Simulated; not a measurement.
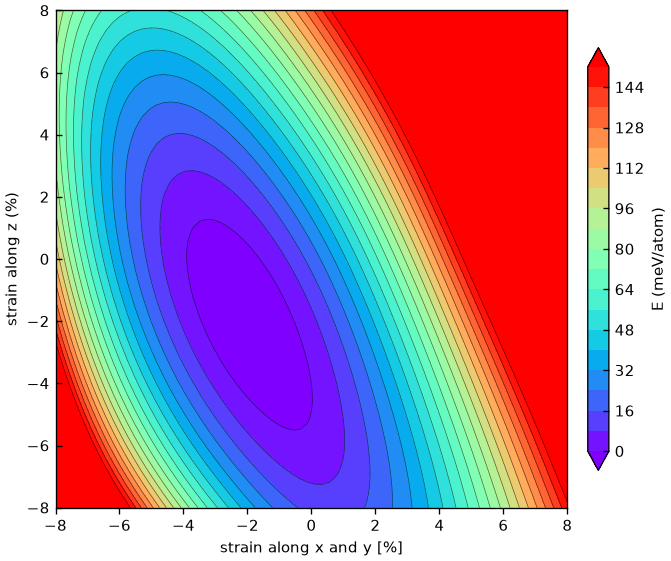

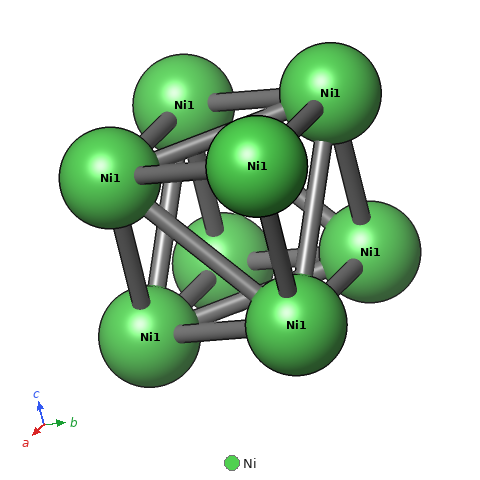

Energy landscape of Ni (Fm-3m, No. 225; 1 atom in the cell). 
- The cell is strained homogeneously, by one strain along x and y and another along z, with fractional coordinates fixed (x, y and z along the cube axes).
- Coordinates scanned: (1) strain along x and y; (2) strain along z.
- The grid has 5 × 5 points.
- Points are written as (first, second).
- Energies: meV/atom, counted from the lowest grid point.
- The reference cell is the one listed in the database, not relaxed at this level.
- The calculation used an electronic-structure code, DFT PBEsol, scalar-relativistic, plane waves, PAW. Settings: cutoff 420 eV, k-mesh 22×22×22, gaussian smearing 0.15 eV, spin-polarised.

In the figure: filled contours, one colour for all values above the top of the scale. Between grid points the surface is interpolated. The second picture is the structure at the lowest point

**Describe this landscape.**

The lowest grid point is at (0 %, −4 %). The bottom of the well lies between grid points, at about (−2 %, −2 %), about 6.9 meV/atom lower on the interpolated surface. It is the only kind of minimum in the scanned range. The highest grid point, (8 %, 8 %), lies 476 meV/atom above the lowest.
